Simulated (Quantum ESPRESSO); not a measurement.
# TePb (Fm-3m): converging a phonon run

Aim: how the phonons of TePb (Fm-3m) move with one setting, and at what cost.

Method: DFT LDA, scalar-relativistic, plane waves, GBRV ultrasoft pseudopotentials, in Quantum ESPRESSO 7.5.

**What experiment says.**

For PbTe, rocksalt (melt-grown single-crystal fragment, about 42 um across, 125 K), “Correlated local dipoles in PbTe” (2017, arxiv:1709.02863) gives, by single-crystal x-ray diffraction: lattice constant a (cubic lattice constant a at 125 K) 6.4397 ± 0.0001 Å.

For PbTe, rock salt (bulk crystal, 5 K), “Lattice Properties of PbX (X = S, Se, Te): Experimental Studies and ab initio Calculations Including Spin-Orbit Effects” (2008, arxiv:0808.3152) quotes earlier work: infrared mode (TO at Gamma) 18 cm⁻¹ [soft, strongly anharmonic mode near a ferroelectric instability].

## Step 1: The starting structure

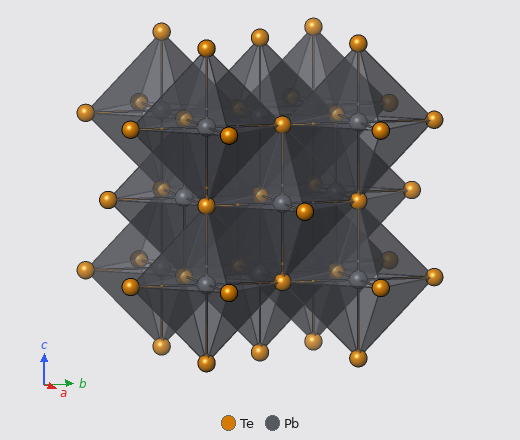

The starting structure, seen slightly off an axis (tellurium orange, lead dark grey). This picture shows the conventional cell, with its axes. Some periodic images of atoms are drawn too.

## Step 2: A probe with smearing

Before anything dear is run, a loose run with smearing shows whether this is a metal and how far the cell is from rest.

The input, probe.in:

```
&CONTROL
  calculation = 'scf'
  prefix      = 'x'
  outdir      = './tmp'
  pseudo_dir  = './pseudo'
  tprnfor     = .true.
  tstress     = .true.
  verbosity   = 'high'
/
&SYSTEM
  ibrav       = 0
  nat         = 2
  ntyp        = 2
  ecutwfc     = 40.0
  ecutrho     = 240.0
  occupations = 'smearing'
  smearing    = 'gaussian'
  degauss     = 0.01
/
&ELECTRONS
  conv_thr         = 1.0d-07
  mixing_beta      = 0.7
  electron_maxstep = 100
/
ATOMIC_SPECIES
 Te    127.6000  Te.upf
 Pb    207.2000  Pb.upf
CELL_PARAMETERS angstrom
    -3.231000000    0.000000000    3.231000000
     0.000000000    3.231000000    3.231000000
    -3.231000000    3.231000000    0.000000000
ATOMIC_POSITIONS crystal
 Te     0.500000000   0.500000000   0.500000000
 Pb     0.000000000   0.000000000   0.000000000
K_POINTS automatic
 6 6 6 0 0 0
```

Started as:

```
> OMP_NUM_THREADS=1 mpirun -n 2 pw.x -nk 2 -in probe.in > probe.out
```

The log of the run:

```text
[banners, grids, parts of the stress and lines that vanish by symmetry left out]
Program PWSCF v.7.5
     Message from routine setup:
     using ibrav=0 with symmetry is DISCOURAGED, use correct ibrav instead
[...]
kinetic-energy cutoff     =      40.0000  Ry
     charge density cutoff     =     240.0000  Ry
     scf convergence threshold =      1.0E-07
[...]
Exchange-correlation= SLA  PZ   NOGX NOGC
                           (   1   1   0   0   0   0   0)
[...]
48 Sym. Ops., with inversion, found
[...]
(     0          1          0      )
                  (     0          0          1      )
[...]
(  0.0000000  1.0000000  0.0000000 )
                  ( -0.0000000 -0.0000000  1.0000000 )
[...]
(     1          0         -1      )
                  (     0          0         -1      )
[...]
( -0.0000000 -1.0000000 -0.0000000 )
[...]
(     0          1         -1      )
                  (     0          1          0      )
[...]
( -1.0000000  0.0000000  0.0000000 )
                  (  0.0000000  1.0000000 -0.0000000 )
[...]
number of k points=    16  Gaussian smearing, width (Ry)=  0.0100
[...]
End of self-consistent calculation
[...]
the Fermi energy is     7.4217 ev
!    total energy              =    -190.62287037 Ry
[...]
convergence has been achieved in   7 iterations
[...]
atom    1 type  1   force =     0.00000000    0.00000000    0.00000000
     atom    2 type  2   force =     0.00000000    0.00000000    0.00000000
[...]
Total force =     0.000000     Total SCF correction =     0.000000
[...]
total   stress  (Ry/bohr**3)                   (kbar)     P=      -18.36
[...]
XML data file, charge density, pseudopotentials, collected wavefunctions

   JOB DONE.
```

It took 4.4 s on 2 MPI ranks of Intel Xeon Platinum 8488C (Sapphire Rapids), shared host.

Read from the output:

```
volume per atom   : 33.73 Å³
pressure          : -1.836 GPa
gap on the k-mesh : 0.6234 eV
```

A gap of 0.62 eV opens on this mesh, so the crystal is taken as an insulator; the start stands at -1.8 GPa.

## Step 3: Relaxation

The relaxation runs at a cutoff a fifth above that of the response, since stress converges more slowly with the basis than frequencies do. Forces and stress are brought to rest with tight thresholds.

The input, relax.in:

```
&CONTROL
  calculation   = 'vc-relax'
  prefix        = 'x'
  outdir        = './tmp'
  pseudo_dir    = './pseudo'
  tprnfor       = .true.
  tstress       = .true.
  forc_conv_thr = 2.0d-05
  etot_conv_thr = 1.0d-07
  nstep         = 40
/
&SYSTEM
  ibrav       = 0
  nat         = 2
  ntyp        = 2
  ecutwfc     = 48
  ecutrho     = 288.0
  occupations = 'fixed'
  nbnd        = 12
/
&ELECTRONS
  conv_thr         = 1.0d-11
  mixing_beta      = 0.7
  electron_maxstep = 100
/
&IONS
/
&CELL
  press_conv_thr = 0.2
/
ATOMIC_SPECIES
 Te    127.6000  Te.upf
 Pb    207.2000  Pb.upf
CELL_PARAMETERS angstrom
    -3.231000000    0.000000000    3.231000000
     0.000000000    3.231000000    3.231000000
    -3.231000000    3.231000000    0.000000000
ATOMIC_POSITIONS crystal
 Te     0.500000000   0.500000000   0.500000000
 Pb     0.000000000   0.000000000   0.000000000
K_POINTS automatic
 6 6 6 0 0 0
```

Started as:

```
> OMP_NUM_THREADS=1 mpirun -n 2 pw.x -nk 2 -in relax.in > relax.out
```

The log of the run:

```text
[banners, grids, parts of the stress and lines that vanish by symmetry left out]
[banner, memory and clock lines left out]
Program PWSCF v.7.5

[...]
kinetic-energy cutoff     =      48.0000  Ry
     charge density cutoff     =     288.0000  Ry
     scf convergence threshold =      1.0E-11
[...]
energy convergence thresh.=      1.0E-07
     force convergence thresh. =      2.0E-05
     press convergence thresh. =      2.0E-01
     Exchange-correlation= SLA  PZ   NOGX NOGC
                           (   1   1   0   0   0   0   0)
[...]
48 Sym. Ops., with inversion, found
[...]
number of k points=    16
[...]
c_bands:  2 eigenvalues not converged
     c_bands:  2 eigenvalues not converged
     c_bands:  2 eigenvalues not converged
     c_bands:  2 eigenvalues not converged
[...]
End of self-consistent calculation
[...]
highest occupied, lowest unoccupied level (ev):     7.1101    7.7335
!    total energy              =    -190.62317659 Ry
[...]
convergence has been achieved in  13 iterations
[...]
atom    1 type  1   force =     0.00000000    0.00000000    0.00000000
     atom    2 type  2   force =     0.00000000   -0.00000000    0.00000000
     Total force =     0.000000     Total SCF correction =     0.000000
[...]
total   stress  (Ry/bohr**3)                   (kbar)     P=      -18.67
[...]
number of bfgs steps    =   0
[...]
CELL_PARAMETERS (angstrom)
[...]
ATOMIC_POSITIONS (crystal)
Te               0.5000000000        0.5000000000        0.5000000000
Pb               0.0000000000        0.0000000000       -0.0000000000
[...]
New effective cutoffs (rho, wfc):  288.55   48.28
[...]
End of self-consistent calculation
[...]
highest occupied, lowest unoccupied level (ev):     7.2538    7.8567
!    total energy              =    -190.62366082 Ry
[...]
convergence has been achieved in   9 iterations
[...]
atom    1 type  1   force =     0.00000000    0.00000000    0.00000000
     atom    2 type  2   force =     0.00000000    0.00000000    0.00000000
     Total force =     0.000000     Total SCF correction =     0.000000
[...]
total   stress  (Ry/bohr**3)                   (kbar)     P=      -14.67
[...]
number of bfgs steps    =   1
[...]
CELL_PARAMETERS (angstrom)
[...]
ATOMIC_POSITIONS (crystal)
Te               0.5000000000        0.5000000000        0.5000000000
Pb               0.0000000000        0.0000000000       -0.0000000000
[...]
New effective cutoffs (rho, wfc):  291.32   48.74
[...]
End of self-consistent calculation
[...]
highest occupied, lowest unoccupied level (ev):     7.4735    8.0443
!    total energy              =    -190.62416242 Ry
[...]
convergence has been achieved in  13 iterations
[...]
atom    1 type  1   force =     0.00000000    0.00000000   -0.00000000
     atom    2 type  2   force =     0.00000000    0.00000000   -0.00000000
     Total force =     0.000000     Total SCF correction =     0.000000
[...]
total   stress  (Ry/bohr**3)                   (kbar)     P=       -8.29
[...]
number of bfgs steps    =   2
[...]
CELL_PARAMETERS (angstrom)
[...]
ATOMIC_POSITIONS (crystal)
[...]
New effective cutoffs (rho, wfc):  294.91   49.34
[...]
End of self-consistent calculation
[...]
highest occupied, lowest unoccupied level (ev):     7.7603    8.2879
!    total energy              =    -190.62437086 Ry
[...]
convergence has been achieved in  15 iterations
[...]
atom    1 type  1   force =     0.00000000    0.00000000    0.00000000
     atom    2 type  2   force =    -0.00000000   -0.00000000   -0.00000000
     Total force =     0.000000     Total SCF correction =     0.000000
[...]
total   stress  (Ry/bohr**3)                   (kbar)     P=        0.52
[...]
number of bfgs steps    =   3
[...]
CELL_PARAMETERS (angstrom)
[...]
ATOMIC_POSITIONS (crystal)
[...]
New effective cutoffs (rho, wfc):  294.70   49.31
[...]
End of self-consistent calculation
[...]
highest occupied, lowest unoccupied level (ev):     7.7433    8.2735
!    total energy              =    -190.62437166 Ry
[...]
convergence has been achieved in  15 iterations
[...]
atom    1 type  1   force =     0.00000000    0.00000000    0.00000000
     atom    2 type  2   force =     0.00000000    0.00000000    0.00000000
     Total force =     0.000000     Total SCF correction =     0.000000
[...]
total   stress  (Ry/bohr**3)                   (kbar)     P=       -0.02
[...]
number of bfgs steps    =   4
[...]
small trust_radius: resetting bfgs history
[...]
CELL_PARAMETERS (angstrom)
[...]
ATOMIC_POSITIONS (crystal)
[...]
New effective cutoffs (rho, wfc):  294.70   49.31
[...]
End of self-consistent calculation
[...]
highest occupied, lowest unoccupied level (ev):     7.7435    8.2736
!    total energy              =    -190.62437166 Ry
[...]
convergence has been achieved in   3 iterations
[...]
atom    1 type  1   force =     0.00000000    0.00000000   -0.00000000
     atom    2 type  2   force =    -0.00000000   -0.00000000    0.00000000
     Total force =     0.000000     Total SCF correction =     0.000000
[...]
total   stress  (Ry/bohr**3)                   (kbar)     P=       -0.01
[...]
bfgs converged in   6 scf cycles and   5 bfgs steps
[...]
End of BFGS Geometry Optimization
     Final enthalpy           =    -190.6243716575 Ry
     File ./tmp/x.bfgs deleted, as requested
[...]
CELL_PARAMETERS (angstrom)
[...]
ATOMIC_POSITIONS (crystal)
Te               0.5000000000        0.5000000000        0.5000000000
Pb               0.0000000000       -0.0000000000        0.0000000000
[...]
Final scf calculation at the relaxed structure.
[...]
kinetic-energy cutoff     =      48.0000  Ry
     charge density cutoff     =     288.0000  Ry
     scf convergence threshold =      1.0E-13
[...]
press convergence thresh. =      2.0E-01
     Exchange-correlation= SLA  PZ   NOGX NOGC
                           (   1   1   0   0   0   0   0)
[...]
48 Sym. Ops., with inversion, found
[...]
number of k points=    16
[...]
c_bands:  1 eigenvalues not converged
[...]
c_bands:  2 eigenvalues not converged
[...]
End of self-consistent calculation
[...]
highest occupied, lowest unoccupied level (ev):     7.7435    8.2736
!    total energy              =    -190.62432927 Ry
[...]
convergence has been achieved in  14 iterations
[...]
atom    1 type  1   force =     0.00000000    0.00000000    0.00000000
     atom    2 type  2   force =     0.00000000    0.00000000    0.00000000
     Total force =     0.000000     Total SCF correction =     0.000000
[...]
total   stress  (Ry/bohr**3)                   (kbar)     P=       -0.09
[...]
XML data file, charge density, pseudopotentials, collected wavefunctions
```

Wall time 38 s (2 MPI ranks).

Relaxation path:

```tsv
step	energy less that of the first step (eV)	largest force (eV/Å)	pressure (GPa)	volume (Å³)
1	0.0000	0.0000	-1.87	67.46
2	-0.0066	0.0000	-1.47	66.82
3	-0.0134	0.0000	-0.83	65.87
4	-0.0162	0.0000	0.05	64.67
5	-0.0163	0.0000	0.00	64.74
6	-0.0163	0.0000	0.00	64.74
7	-0.0157	0.0000	-0.01	64.74
```

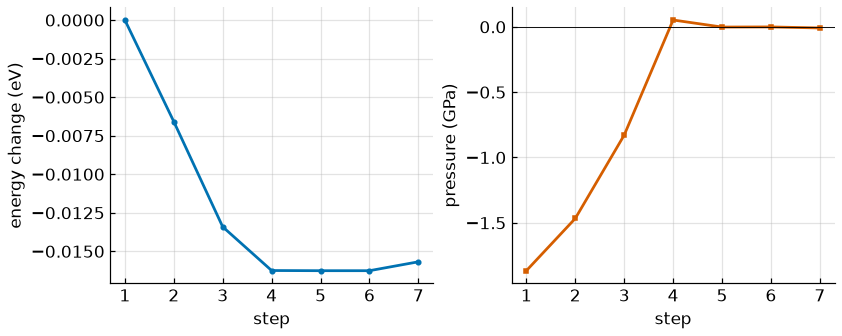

Energy and pressure along the relaxation.

```tsv
conventional cell, symmetrised	before	after	change
a (Å)	6.462	6.374	-1.4 %
b (Å)	6.462	6.374	-1.4 %
c (Å)	6.462	6.374	-1.4 %
volume (Å³/atom)	33.73	32.37	-4.0 %
```

Final coordinates:

```xyz
2
Lattice="-3.1869 0.0000 3.1869 0.0000 3.1869 3.1869 -3.1869 3.1869 0.0000" Properties=species:S:1:pos:R:3 pbc="T T T"
Te   -3.1869    3.1869    3.1869
Pb    0.0000    0.0000    0.0000
```

The last row of the table of steps is pw.x's closing run on a basis chosen anew for the final cell, so its energy can jump.

Read from the output:

```yaml
volume_per_atom: 32.37 Å³
pressure: -0.009 GPa
gap_on_the_k_mesh: 0.5301 eV
```

The volume changes by -4.0 % from the cell with which this run began.

## Step 4: Ground state

Perturbation theory inherits every error of the wavefunctions, so the threshold is set near the limit of the arithmetic. With a gap, occupations are fixed, which also allows the response to an electric field.

The input, scf.in:

```
&CONTROL
  calculation = 'scf'
  prefix      = 'x'
  outdir      = './tmp'
  pseudo_dir  = './pseudo'
  tprnfor     = .true.
  tstress     = .true.
/
&SYSTEM
  ibrav       = 0
  nat         = 2
  ntyp        = 2
  ecutwfc     = 40.0
  ecutrho     = 240.0
  occupations = 'fixed'
  nbnd        = 12
/
&ELECTRONS
  conv_thr         = 1.0d-12
  mixing_beta      = 0.7
  electron_maxstep = 100
/
ATOMIC_SPECIES
 Te    127.6000  Te.upf
 Pb    207.2000  Pb.upf
CELL_PARAMETERS angstrom
    -3.186939221    0.000000000    3.186939221
     0.000000000    3.186939221    3.186939221
    -3.186939221    3.186939221    0.000000000
ATOMIC_POSITIONS crystal
 Te     0.500000000   0.500000000   0.500000000
 Pb     0.000000000   0.000000000   0.000000000
K_POINTS automatic
 6 6 6 0 0 0
```

Started as:

```
> OMP_NUM_THREADS=1 mpirun -n 2 pw.x -nk 2 -in scf.in > scf.out
```

The log of the run:

```text
[banners, grids, parts of the stress and lines that vanish by symmetry left out]
[banner, memory and clock lines left out]
Program PWSCF v.7.5

[...]
kinetic-energy cutoff     =      40.0000  Ry
     charge density cutoff     =     240.0000  Ry
     scf convergence threshold =      1.0E-12
[...]
Exchange-correlation= SLA  PZ   NOGX NOGC
                           (   1   1   0   0   0   0   0)
[...]
48 Sym. Ops., with inversion, found
[...]
number of k points=    16
[...]
c_bands:  5 eigenvalues not converged
     c_bands:  4 eigenvalues not converged
     c_bands:  2 eigenvalues not converged
     c_bands:  2 eigenvalues not converged
     c_bands:  2 eigenvalues not converged
     c_bands:  4 eigenvalues not converged
[...]
End of self-consistent calculation
[...]
highest occupied, lowest unoccupied level (ev):     7.7434    8.2736
!    total energy              =    -190.62402482 Ry
[...]
convergence has been achieved in  20 iterations
[...]
atom    1 type  1   force =     0.00000000   -0.00000000   -0.00000000
     atom    2 type  2   force =    -0.00000000   -0.00000000    0.00000000
     Total force =     0.000000     Total SCF correction =     0.000000
[...]
total   stress  (Ry/bohr**3)                   (kbar)     P=        0.20
[...]
XML data file, charge density, pseudopotentials, collected wavefunctions
```

Run time: 8.2 s. Hardware: 2 MPI ranks; 16 s of CPU time.

Numbers from this step:

```
pressure          : 0.02 GPa
gap on the k-mesh : 0.5302 eV
```

The cell stands at 0.02 GPa, close enough for phonons.

(Continued in part 2 of 5.)

[Host names and launcher messages were left out of these logs when they were recorded.]

[Logs are printed without paths, hosts, clocks, repeated set-up lines and the standing remarks that a program may print on its own settings, such as how far it seeks lower states.]

[Hosts, paths, dates, database ids (printed as entryN), source tags and the programs' standing remarks are cut or masked in the printed files.]
